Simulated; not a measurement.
**Energy of HfRu along a strain of the cell**

System: HfRu (P4/mmm, 2 atoms in the cell).
Method: DFT PBEsol, scalar-relativistic, plane waves, PAW, no spin polarisation.

The 5 runs differ only in the geometry, by a strain of the cell at fixed fractional positions. Against run 3, the strain is εxx = η and εyy = η. The structure derives from an entry of the Crystallography Open Database.

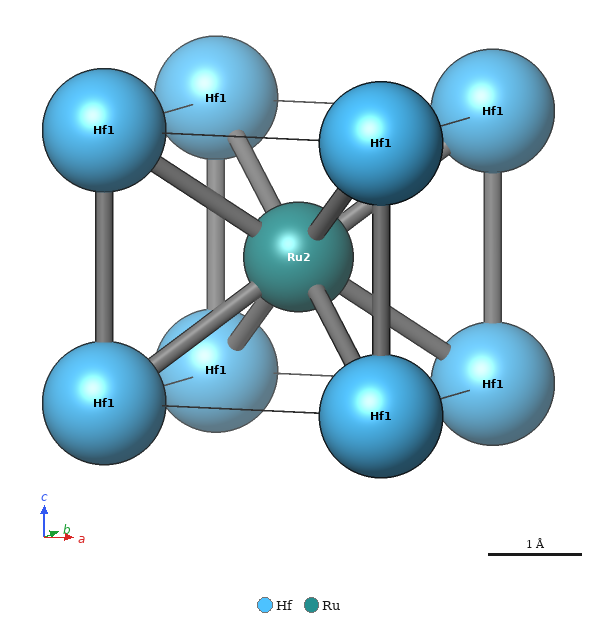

Figure 1. The structure of run 3 (ball-and-stick view of the cell of the calculation, seen slightly off an axis; atoms are numbered from 1 in the order of the input). An atom can appear more than once, as a periodic image.

**Input of run 3**
```yaml
crystal:
  lattice:
    - [3.225, 0.0, 0.0]
    - [0.0, 3.225, 0.0]
    - [0.0, 0.0, 2.967]
  atoms:
    - { symbol: Hf, position: [0.0, 0.0, 0.0] }
    - { symbol: Ru, position: [0.5, 0.5, 0.5] }
basis:
  ecutwfc: 420
kpoints:
  mp_grid: { grid: [14, 14, 14] }
hamiltonian:
  xc: pbesol
scf:
  occupations: { method: gaussian, width: 0.15 }
output:
  forces: true
  stress: true
  eigenvalues: true
```

Command:
```bash
dft run input.yaml --threads 1 --pin off --max-ram 2560MiB --backend cpu --events-out ev --progress --plain --runs-dir out
```

Run 4 differs from it as follows:
```diff
-    - [3.225, 0.0, 0.0]
-    - [0.0, 3.225, 0.0]
+    - [3.354, 0.0, 0.0]
+    - [0.0, 3.354, 0.0]
```

**Results, with one run withheld**

| run | strain parameter η (%) | free energy per atom, from the lowest run given (meV) | pressure (GPa) |
| --- | --- | --- | --- |
| 1 | −8.0000 | 589.86 | 81.04 |
| 2 | −4.0000 | 167.66 | 43.53 |
| 3 | 0.0000 | 0.00 | 17.23 |
| 4 | 4.0000 | ? | ? |
| 5 | 8.0000 | 185.57 | −13.13 |

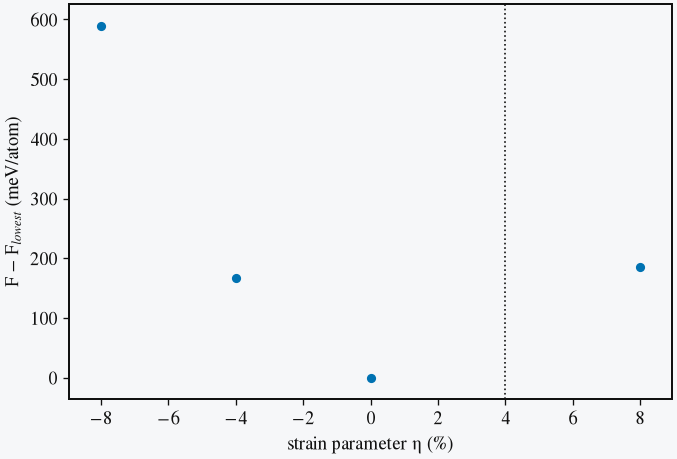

Figure 2. Free energy per atom of the runs given; the dotted line marks run 4.

Fit the runs given and predict run 4.

A quadratic polynomial in the coordinate, fitted to the 4 runs given, misses them by at most 17.65 meV per atom. With x = η + 1.0000, it reads F = 17.707 − 37.177 x + 6.2304 x² (meV per atom). At run 4 it gives −12.42 meV per atom, and the run itself gives 23.63. The fit has its minimum at η = 1.9835 %. The fit misses that run by 36.05 meV per atom.

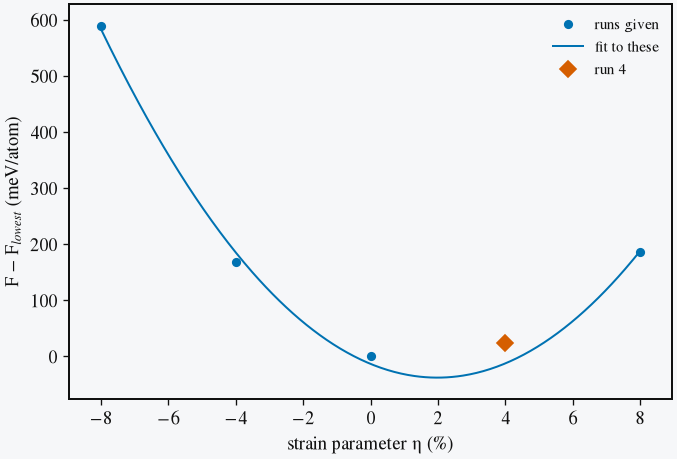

Figure 3. The fit and the withheld run.

**Output, shortened to warnings, some set-up lines, iterations and results (run 4)**
```
Basis set: ecut = 420 eV, 665 PW (Γ), exchange–correlation on 48×48×40 points (8 copies of the dense FFT grid, shifted against one another)
Symmetry: 16 space group operations
k-points: 288 of 2744
Initial density: superposition of atomic densities (neutral atoms: chi_scale 0, normalization atom), corrected by the library's trained network
[...]
SCF iter   1: F=—  HF=-21415.768292 eV  |F-HF|=—  |Δ(HF+E_count)|=         —  Δρ=1.60e-2  dr2=1.44e-1  ethr=1.77e-3  ⟨swp⟩=4.8  Hψ=28275  notcnv=0
SCF iter   2: F=—  HF=-21415.755615 eV  |F-HF|=—  |Δ(HF+E_count)|=   1.27e-2  Δρ=7.65e-3  dr2=3.73e-2  ethr=3.43e-4  ⟨swp⟩=1.0  Hψ=9793  notcnv=0
SCF iter   3: F=—  HF=-21415.751232 eV  |F-HF|=—  |Δ(HF+E_count)|=   4.38e-3  Δρ=1.31e-3  dr2=7.48e-4  ethr=8.89e-5  ⟨swp⟩=1.7  Hψ=7694  notcnv=0  defer=1
SCF iter   4: F=—  HF=-21415.751074 eV  |F-HF|=—  |Δ(HF+E_count)|=   1.58e-4  Δρ=2.49e-4  dr2=1.85e-5  ethr=1.78e-6  ⟨swp⟩=2.4  Hψ=13399  notcnv=0  defer=1
SCF iter   5: F=—  HF=-21415.751101 eV  |F-HF|=—  |Δ(HF+E_count)|=   2.78e-5  Δρ=1.87e-4  dr2=5.18e-6  ethr=4.40e-8  ⟨swp⟩=2.9  Hψ=14444  notcnv=0  defer=1
SCF iter   6: F=—  HF=-21415.751093 eV  |F-HF|=—  |Δ(HF+E_count)|=   8.79e-6  Δρ=6.84e-5  dr2=1.54e-6  ethr=1.23e-8  ⟨swp⟩=3.1  Hψ=14115  notcnv=0  defer=1
SCF iter   7: F=-21415.751092 eV  HF=-21415.751092 eV  |F-HF|=3.67e-8  |Δ(HF+E_count)|=   3.27e-7  Δρ=1.28e-5  dr2=3.60e-8  ethr=2.38e-10  ⟨swp⟩=5.1  Hψ=35771  notcnv=0
SCF 1 converged in 7 iterations: F = -21415.751092 eV  dr2 = 3.60e-8
SCF converged after 7 iterations
Free energy (F): -21415.751092 eV
Harris-Foulkes:  -21415.751092 eV  (|F-HF|=3.67e-8)
Internal energy: -21415.741609 eV  (E = F + TS)
E sigma→0 (E₀):  -21415.746351 eV
Entropy (-TS):   -0.009483 eV (-4.742 meV/atom)
Fermi energy:    22.797374 eV
--- Per-component energies (eV) ---
  E_band       = 54.709041
  E_kinetic    = 942.539044
  E_local      = -6060.946005  (includes V_loc(G=0)·N_el)
  E_nonlocal   = -892.011370
  E_hartree    = 2689.303585
  E_xc         = -488.738883
  E_vxc        = -506.591968  (∫ρ·V_xc dr)
  E_paw        = -10208.552962  (= ΣΔE_a)
  E_vpaw       = 1193.112547  (= ΣTr[D̂ρ^β])
  E_aug_tail   = -0.000189  (compensation charges beyond the density's cutoff)
  E_ewald      = -7398.839217
  E_core_change = 1.504388  (= ΣΔE_core)
  E_smearing   = -0.009483  (= −TS)
  E_closure    = -0.000000  (closes the sum)
  Σ components = -21415.751092   (vs F -21415.751092, Δ=0.00e0)
--- Forces (eV/Å), atoms counted from 1 ---
  atom   1  Hf     0.00000000     0.00000000     0.00000000
  atom   2  Ru     0.00000000     0.00000000     0.00000000
  max |Σ_I F_I| component: 1.01e-28 eV/Å
--- Stress (GPa, compression-positive) ---
      -12.547809       0.000000       0.000000
        0.000000     -12.547809       0.000000
        0.000000       0.000000      22.368566
  P = ⅓ Tr σ = -0.9090 GPa (-9.090 kbar)
```

Notes: Spin–orbit coupling is left out, which matters for Hf.

Timing: 5 timed runs behind this (PBEsol single point; inputs of 2 atoms) needed 4.4 to 14 s of wall time each (median 12 s), on one thread of Arm Neoverse V1. The hosts were shared, and the program was a development build.
